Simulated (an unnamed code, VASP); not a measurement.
## TlCl in two plane-wave programs

One calculation is typed for both programs; each brings its own data sets and cutoff. How far apart do they land?

Program: the unnamed code. Level of theory: plane waves, with VASP 6.6.1 beside it; single point at PBE, dielectric response at PBE and single point at PBE, spin-orbit coupling. Results are calculated unless marked as measured.

The database entry behind the starting cell differs from later determinations by our own check (0.1 to 0.3 % short, probably kX units), so it need not match the best structure at ambient conditions.

**1. The structure**

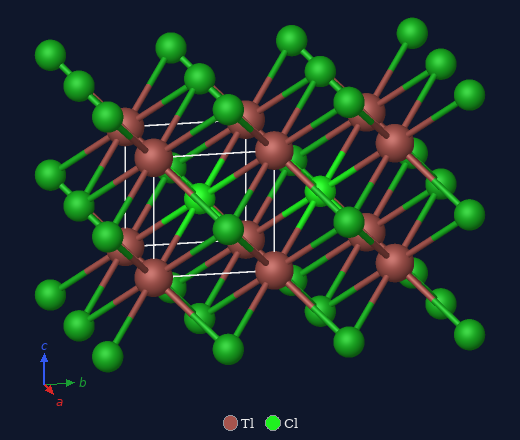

The cell as given, slightly off an axis (thallium brown, chlorine green). 1×2×1 cells are drawn. Some periodic images of atoms are drawn too.

Structure file:

```cif
data_structure
_symmetry_space_group_name_H-M 'P 1'
_symmetry_Int_Tables_number 1
_cell_length_a 3.8340
_cell_length_b 3.8340
_cell_length_c 3.8340
_cell_angle_alpha 90.000
_cell_angle_beta 90.000
_cell_angle_gamma 90.000
_cell_volume 56.36
loop_
_atom_site_label
_atom_site_type_symbol
_atom_site_fract_x
_atom_site_fract_y
_atom_site_fract_z
_atom_site_occupancy
Tl1 Tl 0.00000 0.00000 0.00000 1
Cl2 Cl 0.50000 0.50000 0.50000 1
```

**2. VASP: single point, PBE**

A single point gives forces, pressure and levels at one fixed geometry, so differences don't come from the geometry; what else differs is listed under the comparison.

Lines of VASP's logs that name or quote its potential files are left out.

Contents of INCAR:

```
SYSTEM = TlCl
PREC = Accurate
ENCUT = 400
EDIFF = 1E-07
NELM = 100
ISMEAR = 0
SIGMA = 0.05
LREAL = .FALSE.
ALGO = Normal
GGA = PE
NBANDS = 16
LORBIT = 11
LWAVE = .FALSE.
LCHARG = .FALSE.
KPAR = 4
```

Contents of POSCAR:

```
TlCl
1.0
    3.8340000000      0.0000000000      0.0000000000
    0.0000000000      3.8340000000      0.0000000000
    0.0000000000      0.0000000000      3.8340000000
Tl Cl
1 1
Direct
    0.0000000000      0.0000000000      0.0000000000
    0.5000000000      0.5000000000      0.5000000000
```

Contents of KPOINTS:

```
Automatic mesh
0
Gamma
6 6 6
0 0 0
```

PAW data sets: Tl_d and Cl (PBE family, release 64).

Launch:

```bash
> mpirun -np 4 vasp_std
```

Numbers of over 12 decimals in the logs are rounded to 6 here.

The log of the run:

```text
[banner, memory and clock lines left out]
running    4 mpi-ranks, on    1 nodes
 distrk:  each k-point on    1 cores,    4 groups
 distr:  one band on    1 cores,    1 groups

 POSCAR found type information on POSCAR TlCl
 POSCAR found :  2 types and       2 ions
 LDA part: xc-table for (Slater+PW92), standard interpolation
 POSCAR, INCAR and KPOINTS ok, starting setup
 FFT: planning ... GRIDC
 FFT: planning ... GRID_SOFT
 FFT: planning ... GRID
 WAVECAR not read
 entering main loop
       N       E                     dE             d eps       ncg     rms          rms(c)
DAV:   1     0.841658884489E+02    0.84166E+02   -0.88334E+03   680   0.893E+02
DAV:   2    -0.351078629683E+01   -0.87677E+02   -0.85201E+02   840   0.211E+02
DAV:   3    -0.639302978717E+01   -0.28822E+01   -0.28787E+01   752   0.355E+01
DAV:   4    -0.641239877003E+01   -0.19369E-01   -0.19368E-01   848   0.341E+00
DAV:   5    -0.641268272223E+01   -0.28395E-03   -0.28395E-03   776   0.380E-01    0.321E+00
DAV:   6    -0.603235182836E+01    0.38033E+00   -0.69286E-01   704   0.450E+00    0.205E+00
DAV:   7    -0.600549418937E+01    0.26858E-01   -0.13257E-01   736   0.176E+00    0.128E+00
DAV:   8    -0.600469364422E+01    0.80055E-03   -0.22071E-02   728   0.103E+00    0.288E-01
DAV:   9    -0.600411793774E+01    0.57571E-03   -0.20255E-03   784   0.242E-01    0.120E-01
DAV:  10    -0.600431261921E+01   -0.19468E-03   -0.57191E-04   720   0.125E-01    0.541E-02
DAV:  11    -0.600430162055E+01    0.10999E-04   -0.36670E-05   808   0.394E-02    0.136E-02
DAV:  12    -0.600430178463E+01   -0.16408E-06   -0.30597E-06   752   0.114E-02    0.422E-03
DAV:  13    -0.600430188845E+01   -0.10382E-06   -0.83309E-07   784   0.477E-03    0.180E-03
DAV:  14    -0.600430177463E+01    0.11381E-06   -0.90609E-08   528   0.195E-03    0.433E-04
DAV:  15    -0.600430178418E+01   -0.95522E-08   -0.60542E-09   424   0.526E-04
   1 F= -.60043018E+01 E0= -.60043018E+01  d E =-.596436E-16
```

From OUTCAR (step 2):

```text
ion  position               nearest neighbor table
   1  0.000  0.000  0.000-   2 3.32   2 3.32   2 3.32   2 3.32   2 3.32   2 3.32   2 3.32   2 3.32

  LATTYP: Found a simple cubic cell.
 ALAT       =     3.8340000000

 Subroutine GETGRP returns: Found 48 space group operations
 (whereof 48 operations were pure point group operations)

The static configuration has the point symmetry O_h .

 Found     20 irreducible k-points:

   k-points           NKPTS =     20   k-points in BZ     NKDIM =     20   number of bands    NBANDS=     16

   dimension x,y,z NGX =    28 NGY =   28 NGZ =   28
   dimension x,y,z NGXF=    56 NGYF=   56 NGZF=   56

   ENCUT  =  400.0 eV  29.40 Ry    5.42 a.u.   6.25  6.25  6.25*2*pi/ulx,y,z

   NELECT =      20.0000    total number of electrons

 k-points in reciprocal lattice and weights: Automatic mesh
   0.00000000  0.00000000  0.00000000       0.005
   0.16666667  0.00000000  0.00000000       0.028
   0.33333333  0.00000000  0.00000000       0.028
   0.50000000  0.00000000  0.00000000       0.014
   0.16666667  0.16666667  0.00000000       0.056
   0.33333333  0.16666667  0.00000000       0.111
   0.50000000  0.16666667  0.00000000       0.056
   0.33333333  0.33333333  0.00000000       0.056
   0.50000000  0.33333333  0.00000000       0.056
[...]
0.50000000  0.50000000  0.33333333       0.028
   0.50000000  0.50000000  0.50000000       0.005

 average (electrostatic) potential at core
       1 -85.2820       2 -91.3209

 E-fermi :   2.9904

 k-point     1 :       0.0000    0.0000    0.0000
  band No.  band energies     occupation
    ...
      6      -6.9736      2.00000
      7      -1.8396      2.00000
      8       1.1910      2.00000
      9       1.1910      2.00000
     10       1.1910      2.00000
     11      10.5396      0.00000
     12      10.5396      0.00000
     13      10.5396      0.00000
     14      10.5594      0.00000
     15      10.5594      0.00000
    ...

 k-point     2 :       0.1667    0.0000    0.0000
  band No.  band energies     occupation
    ...
      6      -6.9718      2.00000
      7      -2.0797      2.00000
      8       1.2928      2.00000
      9       1.2928      2.00000
     10       1.4183      2.00000
     11       8.3658      0.00000
     12      10.2248      0.00000
     13      10.2248      0.00000
     14      10.7270      0.00000
     15      12.1851      0.00000
    ...

 k-point     3 :       0.3333    0.0000    0.0000
  band No.  band energies     occupation
    ...
      6      -6.9680      2.00000
      7      -2.5223      2.00000
      8       1.5083      2.00000
      9       1.5083      2.00000
     10       2.0775      2.00000
     11       6.0563      0.00000
     12       9.5980      0.00000
     13       9.5980      0.00000
     14      11.1708      0.00000
     15      14.4336      0.00000
    ...

  Total        0.4201599      0.4201599      0.4201599      0.0000000     -0.0000000     -0.0000000
  in kB       11.9445243     11.9445243     11.9445243      0.0000000     -0.0000000     -0.0000000
  external PRESSURE =      11.9445243 kB  Pullay stress =       0.0000000 kB

  energy-cutoff  :      400.00
  volume of cell :       56.36
      direct lattice vectors                 reciprocal lattice vectors
     3.834000000  0.000000000  0.000000000     0.260824204  0.000000000  0.000000000
     0.000000000  3.834000000  0.000000000     0.000000000  0.260824204  0.000000000
     0.000000000  0.000000000  3.834000000     0.000000000  0.000000000  0.260824204

 POSITION                                       TOTAL-FORCE (eV/Angst)
 -----------------------------------------------------------------------------------
      0.00000      0.00000      0.00000         0.000000      0.000000      0.000000
      1.91700      1.91700      1.91700         0.000000      0.000000      0.000000
 -----------------------------------------------------------------------------------
    total drift:                               -0.000000      0.000000      0.000000

  FREE ENERGIE OF THE ION-ELECTRON SYSTEM (eV)
  ---------------------------------------------------
  free  energy   TOTEN  =        -6.0043017842 eV

  energy  without entropy=       -6.0043017842  energy(sigma->0) =       -6.00430178

 total charge
# of ion       s       p       d       tot
------------------------------------------
    1        1.316   0.120   9.669  11.104
    2        1.603   3.498   0.000   5.101
--------------------------------------------------
tot          2.919   3.617   9.669  16.205

[... 3 further parts left out ...]
```

The run ends at a pressure of 1.19 GPa.

**3. The unnamed code: single point, PBE**

The unnamed code runs on its default PAW (the set named soft_2) files.

The same cell, functional, mesh and smearing now go to the unnamed code, which takes its cutoff from its data sets.

Contents of input.yaml:

```yaml
crystal:
  lattice:
    - [3.834, 0.0, 0.0]
    - [0.0, 3.834, 0.0]
    - [0.0, 0.0, 3.834]
  atoms:
    - { symbol: Tl, position: [0.0, 0.0, 0.0] }
    - { symbol: Cl, position: [0.5, 0.5, 0.5] }
hamiltonian:
  xc: pbe
  pseudopotentials: { kind: paw }
kpoints:
  mp_grid: { grid: [6, 6, 6] }
scf:
  occupations: { method: gaussian, width: 0.05 }
  n_extra_bands: 4
output:
  forces: true
  stress: true
  eigenvalues: true
  write_density: true
  write_potential: true
  elf: true
  volumetric_format: npy
```

Launch:

```bash
> dft run input.yaml --threads 2 --pin off --max-ram 4608MiB --backend cpu --events-out ev --progress --plain --runs-dir out
```

The log of the run:

```text
scf.n_extra_bands = 4 over 10 filled bands (N_el = 20.0): the run solves 14 bands
Engine: dft, aarch64-unknown-linux-gnu
Pseudopotentials: kind: paw
Pseudopotential: Tl, paw, valence charge 13, recommended cutoff 420 eV (normal), Tl.paw
Pseudopotential: Cl, paw, valence charge 7, recommended cutoff 420 eV (normal), Cl.paw
Functional definition: PBE
  parameter kappa = 0.804
  parameter beta = 0.066725
  exchange = pbe_x(kappa = kappa, mu = beta*pi^2/3)
  correlation = pbe_c(beta = beta)
Crystal: 2 atoms, lattice volume = 56.358 Å³
Basis set: ecut = 420 eV, 1141 PW (Γ), exchange–correlation on 54×54×54 points (8 copies of the dense FFT grid, shifted against one another)
Bands: 14, of which v1, the nominal top of the filled ones, is band 10 counted from 1 (9 counted from 0)
Symmetry: 48 space group operations
Space group: Pm-3m (ITA 221), of the structure as read, at distance tolerance 3.8e-5 Å
k-points: 20 of 216
Non-local potential: Tl, projectors of the file, l = 0: 2, l = 1: 2, l = 2: 2, l = 3: 1
Non-local potential: Cl, projectors of the file, l = 0: 2, l = 1: 2, l = 2: 2
PAW form: soft (Blöchl's): semilocal exchange-correlation on the pseudo side does not see the compensation charge
PAW one-centre angular grid: Tl, 590 points (default); XC on 64 Gauss nodes
PAW one-centre angular grid: Cl, 110 points (default); XC on 64 Gauss nodes
Initial density: superposition of atomic densities (neutral atoms: chi_scale 0, normalization atom), corrected by the library's trained network
Initial wavefunctions: pseudopotential atomic-orbital guess
Functional: x = pbe(κ = 0.804, μ = 0.219515), c = pbe(β = 0.066725)
SCF iter   1: F=—  HF=-12525.599175 eV  |F-HF|=—  |Δ(HF+E_count)|=         —  Δρ=4.60e-4  dr2=9.89e-5  ethr=1.77e-3  ⟨swp⟩=6.4  Hψ=1588  notcnv=0
preconditioner: auto → none  [insulator: Δε(μ)=2.064 eV  Ē_g=13.440 eV  σ=0.050 eV  W_gap=1.00  n_scr=6 (ndim 8)  ℏωp=22.1 eV  f_vac=0.000  D(μ)=0.00/eV (n_scr^D=0)  ε∞_Penn≈3.7]
SCF iter   2: F=—  HF=-12525.598515 eV  |F-HF|=—  |Δ(HF+E_count)|=   6.61e-4  Δρ=9.34e-4  dr2=9.28e-4  ethr=4.94e-7  ⟨swp⟩=3.0  Hψ=701  notcnv=0
SCF iter   3: F=—  HF=-12525.598352 eV  |F-HF|=—  |Δ(HF+E_count)|=   1.63e-4  Δρ=6.05e-4  dr2=3.90e-4  ethr=4.94e-7  ⟨swp⟩=2.0  Hψ=480  notcnv=0
SCF iter   4: F=—  HF=-12525.598265 eV  |F-HF|=—  |Δ(HF+E_count)|=   8.71e-5  Δρ=2.62e-4  dr2=7.00e-5  ethr=4.94e-7  ⟨swp⟩=2.0  Hψ=480  notcnv=0
SCF iter   5: F=—  HF=-12525.598258 eV  |F-HF|=—  |Δ(HF+E_count)|=   7.33e-6  Δρ=1.71e-4  dr2=1.96e-5  ethr=3.50e-7  ⟨swp⟩=2.0  Hψ=480  notcnv=0
SCF iter   6: F=—  HF=-12525.598281 eV  |F-HF|=—  |Δ(HF+E_count)|=   2.35e-5  Δρ=2.83e-4  dr2=7.98e-5  ethr=9.79e-8  ⟨swp⟩=2.0  Hψ=480  notcnv=0  recentre
SCF iter   7: F=—  HF=-12525.598260 eV  |F-HF|=—  |Δ(HF+E_count)|=   2.12e-5  Δρ=1.12e-4  dr2=1.24e-5  ethr=9.79e-8  ⟨swp⟩=2.0  Hψ=480  notcnv=0
SCF iter   8: F=—  HF=-12525.598257 eV  |F-HF|=—  |Δ(HF+E_count)|=   3.32e-6  Δρ=4.05e-5  dr2=1.69e-6  ethr=6.19e-8  ⟨swp⟩=1.9  Hψ=348  notcnv=0
SCF iter   9: F=—  HF=-12525.598256 eV  |F-HF|=—  |Δ(HF+E_count)|=   4.81e-7  Δρ=1.12e-5  dr2=1.26e-7  ethr=8.45e-9  ⟨swp⟩=2.0  Hψ=329  notcnv=0
SCF iter  10: F=-12525.598256 eV  HF=-12525.598256 eV  |F-HF|=1.82e-12  |Δ(HF+E_count)|=   3.41e-8  Δρ=1.67e-7  dr2=8.96e-12  ethr=5.00e-10  ⟨swp⟩=8.2  Hψ=1502  notcnv=0
SCF 1 converged in 10 iterations: F = -12525.598256 eV  dr2 = 8.96e-12
  greatest PAW one-centre occupation: 0.967 electrons in one spin orbital (limit 2), on the Tl atom at site 0 (counted from 0), in its partial waves of l = 2
SCF converged after 10 iterations
Free energy (F): -12525.598256 eV
Harris-Foulkes:  -12525.598256 eV  (|F-HF|=1.82e-12)
Internal energy: -12525.598256 eV  (E = F + TS)
E sigma→0 (E₀):  -12525.598256 eV
Fermi energy:    6.254441 eV
--- Per-component energies (eV) ---
  E_band       = -38.678560
  E_kinetic    = 492.402873
  E_local      = -1191.408678  (includes V_loc(G=0)·N_el)
  E_nonlocal   = 346.413876
  E_hartree    = 422.036278
  E_xc         = -338.478318
  E_vxc        = -264.502119  (∫ρ·V_xc dr)
  E_paw        = -10820.950560  (= ΣΔE_a)
  E_vpaw       = -265.657177  (= ΣTr[D̂ρ^β])
  E_aug_tail   = 0.000124  (compensation charges beyond the density's cutoff)
  E_ewald      = -1435.613851
  E_smearing   = -0.000000  (= −TS)
  E_closure    = 0.000000  (closes the sum)
  Σ components = -12525.598256   (vs F -12525.598256, Δ=0.00e0)
--- Forces (eV/Å), atoms counted from 1 ---
  atom   1  Tl    -0.00000000     0.00000000    -0.00000000
  atom   2  Cl     0.00000000    -0.00000000     0.00000000
  max |Σ_I F_I| component: 2.40e-30 eV/Å
--- Stress (GPa, compression-positive) ---
        1.293478       0.000000       0.000000
        0.000000       1.293478       0.000000
        0.000000       0.000000       1.293478
  P = ⅓ Tr σ = 1.2935 GPa (12.935 kbar)
--- Band table (eV; the first three rows and the last of 20) ---
  k-point 0: bands = [... 6 lower, 0.6618, 3.6828, 3.6828, 3.6828, 13.0062, 13.0062, 13.0344, 13.0344]
  k-point 1: bands = [... 6 lower, 0.4206, 3.7847, 3.7847, 3.9116, 10.8558, 12.7132, 12.7132, 13.1716]
  k-point 2: bands = [... 6 lower, -0.0236, 4.0001, 4.0001, 4.5735, 8.5494, 12.0787, 12.0787, 13.6074]
  k-point 19: bands = [... 6 lower, 3.0662, 3.1929, 3.1929, 3.1929, 7.7492, 7.7492, 7.7492, 18.0493]
```

It took 1.1 s on 2 threads of Arm Neoverse V2, shared host; peak memory 0.29 GiB.

The run ends at a pressure of 1.29 GPa.

**4. Comparison**

Known differences besides the PAW data sets themselves: the cutoff is 420 eV in the unnamed code and 400 eV in VASP; VASP leaves aspherical gradient terms in its spheres out (LASPH is not set), the unnamed code keeps them. Total energies have different zeros and are not compared.

Compared:

| quantity | unnamed code | VASP | difference |
| --- | --- | --- | --- |
| pressure (GPa) | 1.29 | 1.19 | +0.10 |
| gap on the k mesh (eV) | 2.075 | 2.081 | -0.006 |

The unnamed code's pressure holds a Pulay correction of 0.02 GPa; VASP's holds none.

**5. VASP: dielectric response, PBE**

The response to a field tests empty states and converges slowly with the mesh.

Contents of INCAR:

```
SYSTEM = TlCl
PREC = Accurate
ENCUT = 400
EDIFF = 1E-08
NELM = 100
ISMEAR = 0
SIGMA = 0.01
LREAL = .FALSE.
ALGO = Normal
GGA = PE
NBANDS = 16
LWAVE = .FALSE.
LCHARG = .FALSE.
KPAR = 4
LEPSILON = .TRUE.
```

POSCAR is that of step 2.

Contents of KPOINTS:

```
Automatic mesh
0
Gamma
9 9 9
0 0 0
```

Launch:

```bash
> mpirun -np 4 vasp_std
```

The log of the run:

```text
[... set-up lines as in an earlier step ...]
 entering main loop
       N       E                     dE             d eps       ncg     rms          rms(c)
DAV:   1     0.805978936826E+02    0.80598E+02   -0.88760E+03  1176   0.891E+02
DAV:   2    -0.363455748865E+01   -0.84232E+02   -0.81575E+02  1424   0.208E+02
DAV:   3    -0.639441720768E+01   -0.27599E+01   -0.27561E+01  1360   0.345E+01
DAV:   4    -0.641262939274E+01   -0.18212E-01   -0.18211E-01  1504   0.329E+00
[...]
DAV:  14    -0.600467799173E+01    0.11965E-06   -0.11048E-07  1408   0.213E-03    0.468E-04
DAV:  15    -0.600467800185E+01   -0.10124E-07   -0.90867E-09  1256   0.605E-04    0.168E-04
DAV:  16    -0.600467801112E+01   -0.92630E-08   -0.34288E-10   792   0.148E-04
   1 F= -.60046780E+01 E0= -.60046780E+01  d E =-.166952E-60
 Linear response reoptimize wavefunctions to high precision
DAV:   1    -0.600467801019E+01    0.92155E-09   -0.54692E-11   824   0.547E-05
DAV:   2    -0.600467801020E+01   -0.22737E-11   -0.12315E-11   720   0.163E-05
 Linear response G [H, r] |phi>, progress :
  Direction:   1
[...]
RMM:  11    -0.742132343743E+00   -0.70458E-06   -0.29068E-06  3712   0.182E-04    0.277E-05
RMM:  12    -0.742132191757E+00    0.15199E-06    0.80454E-07  2752   0.109E-04    0.887E-06
 change of polarisation eV/A/(eV/A) component  2 :     0.133     1.344    -0.074
 dielectric tensor                  component  2 :     0.428     5.314    -0.238
 Linear response to external field, progress :
  Direction:   3
       N       E                     dE             d eps       ncg     rms          rms(c)
RMM:   1    -0.722448816727E+00   -0.72245E+00   -0.31383E+00  4750   0.362E+00
RMM:   2    -0.750025759641E+00   -0.27577E-01   -0.12512E-02  4053   0.571E-01    0.164E+00
RMM:   3    -0.692357288644E+00    0.57668E-01   -0.76823E-02  3475   0.162E+00    0.835E-01
RMM:   4    -0.717935380894E+00   -0.25578E-01   -0.50214E-02  3923   0.128E+00    0.291E-01
[...]
RMM:  10    -0.742131619087E+00    0.59573E-07   -0.82389E-07  4149   0.547E-04    0.170E-04
RMM:  11    -0.742132341091E+00   -0.72200E-06   -0.23760E-06  3703   0.182E-04    0.278E-05
RMM:  12    -0.742132188857E+00    0.15223E-06    0.82191E-07  2749   0.109E-04    0.889E-06
 change of polarisation eV/A/(eV/A) component  3 :     0.037     0.022     1.344
 dielectric tensor                  component  3 :     0.120     0.071     5.314
 Born effective charges drift removed
```

Parts of OUTCAR (step 5):

```text
  Total        0.4177159      0.4177159      0.4177159     -0.0000000      0.0000000      0.0000000
  in kB       11.8750444     11.8750444     11.8750444     -0.0000000      0.0000000      0.0000000
  external PRESSURE =      11.8750444 kB  Pullay stress =       0.0000000 kB

 MACROSCOPIC STATIC DIELECTRIC TENSOR (including local field effects in DFT)
 ------------------------------------------------------
           5.314379     0.000000     0.000000
          -0.000000     5.314379    -0.000000
           0.000000     0.000000     5.314379
 ------------------------------------------------------

[... 2 parts as in an earlier step ...]

[... 1 further part left out ...]
```

**6. The unnamed code: dielectric response, PBE**

The same cell, functional and mesh now go to the unnamed code, which takes its cutoff from its data sets.

input.yaml, the sections that differ from step 3:

```yaml
kpoints:
  mp_grid: { grid: [9, 9, 9] }
scf:
  occupations: { method: fixed }
dielectric:
  method: response
# crystal, hamiltonian: as in step 3
# output: removed
```

Launch:

```bash
> dft run input.yaml --threads 2 --pin off --max-ram 4608MiB --backend cpu --events-out ev --progress --plain --runs-dir out
```

The log of the run:

```text
[...]
Crystal: 2 atoms, lattice volume = 56.358 Å³
Basis set: ecut = 420 eV, 1141 PW (Γ), exchange–correlation on 54×54×54 points (8 copies of the dense FFT grid, shifted against one another)
Bands: 14, of which v1, the nominal top of the filled ones, is band 10 counted from 1 (9 counted from 0)
Symmetry: 48 space group operations
k-points: 75 of 729 (irreducible under 8 space group operations, time reversal used)
[...]
site 0:
         2.03449   -0.00000   -0.00000
        -0.00000    2.03449    0.00000
         0.00000    0.00000    2.03449
    site 1:
        -2.03449    0.00000    0.00000
         0.00000   -2.03449    0.00000
         0.00000    0.00000   -2.03449
  Z* charge neutrality: 1.466e-3 e pre-enforcement
  solved inside a basis spanned on kpoints, on 10×10×10 k-points, its susceptibility summed on 14×14×14: ε∞ is read to err by 1.6e-2, Z* by 1.5e-2 e (field_mesh: kpoints solves on kpoints); Z* is corrected for what the basis lacks
[key lines of the parts left out:]
SCF converged after 10 iterations
Free energy (F): -12525.598621 eV
Fermi energy:    5.106399 eV
```

Run time: 17 s. Hardware: 2 threads; peak memory 0.47 GiB; 32 s of CPU time.

(Continued in part 2 of 2.)

[Lines on the potential files, build, host, timing and source positions are cut from VASP's logs without a mark.]

[Logs are printed without paths, hosts, clocks, repeated set-up lines and the standing remarks that a program may print on its own settings, such as how far it seeks lower states.]

[Hosts, paths, dates, database ids (printed as entryN), source tags and the programs' standing remarks are cut or masked in the printed files.]
